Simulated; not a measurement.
**C₂H₅F₂NO: inputs that go wrong**

3 inputs were typed for C₂H₅F₂NO. Each is run as it stands; the log then has to tell whether the result can be used.

Program: an electronic-structure code, Gaussian basis. Level of theory: the settings change from run to run. These are calculated values, not measurements.

## Step 1: The relaxed structure

The geometry comes from an earlier relaxation with PBE0-D4 in a triple-zeta def2 set; it is a stationary point, not always the lowest conformer.

SMILES `NCC(O)(F)F`, 11 atoms, charge 0, spin multiplicity 1.

Atoms are counted from 1 here; the program's logs count them from 0.

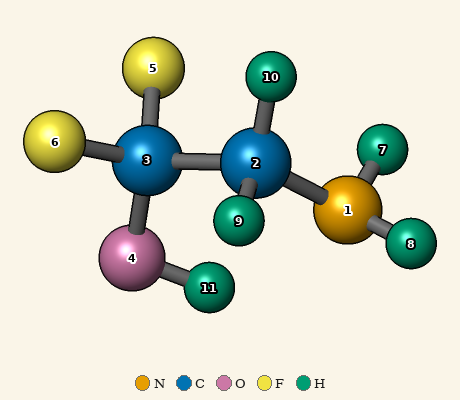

The geometry (nitrogen amber, carbon blue, oxygen pink, fluorine yellow, hydrogen teal); atoms are numbered from 1 in the order of the file.

Geometry (Å):

```xyz
11

N     0.3810   -1.2126   -0.4723
C     0.6090   -0.0558    0.3749
C    -0.5173    0.9360    0.1265
O    -1.7257    0.3456    0.0818
F    -0.2692    1.5961   -1.0513
F    -0.5251    1.8876    1.0788
H     0.7106   -1.0513   -1.4152
H     0.8409   -2.0371   -0.1149
H     0.5404   -0.3597    1.4205
H     1.5659    0.4543    0.2238
H    -1.5450   -0.5601   -0.2321
```

## Step 2: Attempt 1

Contents of in.yaml:

```yaml
crystal:
  periodic: [false, false, false]
  atoms:
    - {symbol: N, position_ang: [0.466869, -2.371560, -0.950024]}
    - {symbol: C, position_ang: [1.223138, 0.087086, 0.666962]}
    - {symbol: C, position_ang: [-0.719872, 1.881604, 0.000698]}
    - {symbol: O, position_ang: [-3.366086, 0.690004, 0.151173]}
    - {symbol: F, position_ang: [-0.438640, 2.967193, -1.868601]}
    - {symbol: F, position_ang: [-1.372669, 3.409981, 2.129066]}
    - {symbol: H, position_ang: [1.655769, -1.812931, -2.692763]}
    - {symbol: H, position_ang: [1.551581, -3.807951, -0.479888]}
    - {symbol: H, position_ang: [0.946705, -0.683276, 2.611417]}
    - {symbol: H, position_ang: [3.045799, 0.913562, 0.148905]}
    - {symbol: H, position_ang: [-2.767186, -1.282655, -0.513475]}
basis:
  gaussian: {orbitals: def2-TZVP}
hamiltonian: {xc: {name: PBE0-DH}}
```

Launch:

```sh
dft run in.yaml --threads 4 --pin off --events-out ev --progress --plain --max-ram 10444MiB
```

The log of the run:

```text
Functional definition: PBE0-DH
  name "PBE0-DH"
  cite "Brémond & Adamo, J. Chem. Phys. 135, 024106 (2011) doi:10.1063/1.3604569"
  cite "Perdew, Burke & Ernzerhof, Phys. Rev. Lett. 77, 3865 (1996) doi:10.1103/PhysRevLett.77.3865"
  parameter a = 1/2
  parameter c = 1/8
  exchange = (1 - a)*pbe_x + a*exact_x
  correlation = (1 - c)*pbe_c + c*(mp2_os + mp2_ss)
1431 factors; integrals over basis functions are off by at most 1.4e-3 eV
mean field evaluation 1: about -11015.1567 eV, gradient 1.2e2 eV
mean field evaluation 2: about -11015.1950 eV, gradient 1.2e2 eV
mean field evaluation 4: about -10910.7735 eV, gradient 1.8e2 eV
mean field evaluation 8: about -11062.8732 eV, gradient 1.0e1 eV
mean field evaluation 16: about -11063.9571 eV, gradient 3.4e-1 eV
mean field evaluation 32: about -11063.9331 eV, gradient 7.4e-1 eV
mean field evaluation 64: about -11063.0491 eV, gradient 1.4e1 eV
mean field evaluation 96: about -10971.4953 eV, gradient 1.3e2 eV
mean field evaluation 128: about -11052.7888 eV, gradient 2.8e1 eV
mean field evaluation 160: about -11063.8839 eV, gradient 1.3e0 eV
mean field -11063.96488993 eV, -406.5932102803 hartree, gradient 2.3e-6 eV, S^2 0.000000; 8 other end points of the search recorded, 0 dependent functions left out; unrestricted orbitals would lower it
6 core orbitals not correlated: weight in the atoms' cores, before any rotation towards them, 1.000 or more for the frozen orbitals, at most 0.000 for the correlated occupied ones
reference -11063.96491778 eV, -406.5932113038 hartree; 19, 19 occupied and 191, 191 virtual orbitals, 1431 factors
second order -65.84078408 eV of doubles, -0.00000000 eV of singles
Total energy: -11072.19501579 eV, -406.8956618271 hartree
```

It took 20 s on 4 threads of Arm Neoverse V1, shared host.

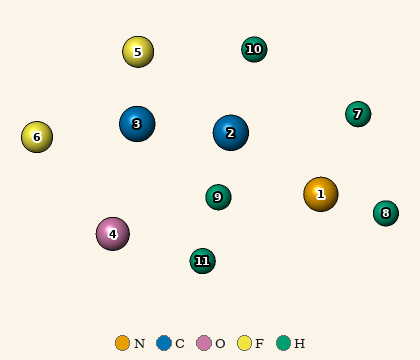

The geometry of this input.

Diagnosis: It ended without an error, which proves nothing about the input. The coordinates are in bohr but typed as ångström. The shortest distance is 1.86 Å (N1–H8), against 0.98 Å in the relaxed molecule. Its energy is no property of the relaxed molecule. To mend it, take the coordinates from the file in ångström.

## Step 3: Attempt 2

Contents of in.yaml:

```yaml
crystal:
  periodic: [false, false, false]
  atoms:
    - {symbol: N, position_ang: [0.380964, -1.212597, -0.472304]}
    - {symbol: C, position_ang: [0.609021, -0.055787, 0.374940]}
    - {symbol: C, position_ang: [-0.517283, 0.936008, 0.126490]}
    - {symbol: O, position_ang: [-1.725655, 0.345592, 0.081758]}
    - {symbol: F, position_ang: [-0.269193, 1.596057, -1.051332]}
    - {symbol: Xx, position_ang: [-0.525086, 1.887613, 1.078834]}
    - {symbol: H, position_ang: [0.710636, -1.051294, -1.415184]}
    - {symbol: H, position_ang: [0.840910, -2.037113, -0.114923]}
    - {symbol: H, position_ang: [0.540440, -0.359740, 1.420541]}
    - {symbol: H, position_ang: [1.565875, 0.454323, 0.223763]}
    - {symbol: H, position_ang: [-1.545030, -0.560059, -0.232083]}
basis:
  gaussian: {orbitals: def2-TZVP, nuclear_model: gaussian}
hamiltonian: {xc: {name: wB97X-V}, pseudopotentials: {relativity: none}}
output: {forces: true}
```

Launched as before.

The log of the run:

```text
Error: YAML parse error: error: line 9 column 16: `Xx` is not an element symbol (H … Og, case-exact)
  --> <input>:9:16
   |
 7 |     - {symbol: O, position_ang: [-1.725655, 0.345592, 0.081758]}
 8 |     - {symbol: F, position_ang: [-0.269193, 1.596057, -1.051332]}
 9 |     - {symbol: Xx, position_ang: [-0.525086, 1.887613, 1.078834]}
   |                ^ `Xx` is not an element symbol (H … Og, case-exact)
10 |     - {symbol: H, position_ang: [0.710636, -1.051294, -1.415184]}
11 |     - {symbol: H, position_ang: [0.840910, -2.037113, -0.114923]}
   |
```

It took 0.05 s on 4 threads of Arm Neoverse V1, shared host.

Diagnosis: Refused before any calculation. An element symbol is wrong. To mend it, correct the symbol.

## Step 4: Attempt 3

Contents of in.yaml:

```yaml
crystal:
  periodic: [false, false, false]
  atoms:
    - {symbol: N, position_ang: [0.838120, -2.667714, -1.039069]}
    - {symbol: C, position_ang: [1.339846, -0.122732, 0.824868]}
    - {symbol: C, position_ang: [-1.138023, 2.059218, 0.278277]}
    - {symbol: O, position_ang: [-3.796440, 0.760301, 0.179868]}
    - {symbol: F, position_ang: [-0.592224, 3.511325, -2.312930]}
    - {symbol: F, position_ang: [-1.155188, 4.152748, 2.373435]}
    - {symbol: H, position_ang: [1.563399, -2.312847, -3.113404]}
    - {symbol: H, position_ang: [1.850003, -4.481649, -0.252831]}
    - {symbol: H, position_ang: [1.188969, -0.791429, 3.125190]}
    - {symbol: H, position_ang: [3.444926, 0.999511, 0.492278]}
    - {symbol: H, position_ang: [-3.399067, -1.232130, -0.510582]}
basis:
  gaussian: {orbitals: def2-TZVPP}
total_charge: -1
magnetization: {spin_polarized: true, initial_magnetization: 1}
hamiltonian: {xc: {name: SPW92}, pseudopotentials: {relativity: none}}
```

Same command.

The log of the run:

```text
Functional definition: SPW92
  name "SPW92"
  cite "Dirac, Proc. Camb. Phil. Soc. 26, 376 (1930) doi:10.1017/S0305004100016108"
  cite "Slater, Phys. Rev. 81, 385 (1951) doi:10.1103/PhysRev.81.385"
  cite "Perdew & Wang, Phys. Rev. B 45, 13244 (1992) doi:10.1103/PhysRevB.45.13244"
  exchange = slater_x
  correlation = pw_c
1273 factors; their error is unknown
mean field evaluation 1: about -10974.6404 eV, gradient 6.5e1 eV
mean field evaluation 2: about -9814.8399 eV, gradient 3.1e2 eV
mean field evaluation 4: about -10021.2167 eV, gradient 2.2e2 eV
mean field evaluation 8: about -11007.6783 eV, gradient 2.4e0 eV
mean field evaluation 16: about -11009.9180 eV, gradient 8.5e-2 eV
mean field evaluation 32: about -11009.9183 eV, gradient 1.5e-6 eV
mean field evaluation 64: about -11008.8777 eV, gradient 6.0e-3 eV
mean field evaluation 96: about -11008.8776 eV, gradient 3.1e-3 eV
mean field evaluation 128: about -11007.8289 eV, gradient 1.9e1 eV
mean field evaluation 160: about -11009.5845 eV, gradient 7.8e0 eV
mean field evaluation 192: about -11009.9091 eV, gradient 3.7e-1 eV
mean field evaluation 224: about -11004.5501 eV, gradient 7.6e0 eV
mean field evaluation 256: about -11009.5897 eV, gradient 4.9e0 eV
mean field evaluation 288: about -11009.8979 eV, gradient 2.3e-3 eV
mean field -11009.91828675 eV, -404.6070342475 hartree, gradient 1.5e-6 eV, S^2 5.031879; 12 other end points of the search recorded, 0 dependent functions left out
reference -11009.91833683 eV, -404.6070360879 hartree; 26, 25 occupied and 230, 231 virtual orbitals, 1273 factors
Total energy: -11009.91833683 eV, -404.6070360879 hartree
```

Run time: 27 s. Hardware: 4 threads of Arm Neoverse V1, shared host; peak memory 0.6 GiB.

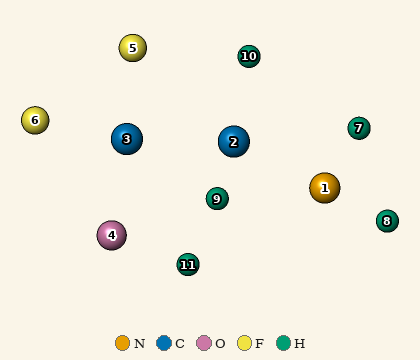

The geometry of this input.

Diagnosis: It ended without an error, which proves nothing about the input. The geometry is stretched to more than twice its size. The shortest distance is 2.15 Å (O4–H11), against 0.98 Å in the relaxed molecule. It also asks for charge -1 and multiplicity 2, another species or state than the molecule above. Its energy is no property of the relaxed molecule. Cure: use the relaxed coordinates, and set charge and spin to those of the species named.

## Step 5: Summary

| attempt | level | ended | cause | time |
| --- | --- | --- | --- | --- |
| 1 | PBE0-DH/def2-TZVP | converged | the coordinates are in bohr but typed as ångström | 20 s |
| 2 | wB97X-V/def2-TZVP | refused | an element symbol is wrong | 0.05 s |
| 3 | SPW92/def2-TZVPP | converged | the geometry is stretched to more than twice its size | 27 s |

In words: 2 converged, 1 refused. A refusal costs next to no computing time. The dangerous case is the input that converges on a wrong geometry, charge, spin, basis or grid: often only a look at the input shows it.
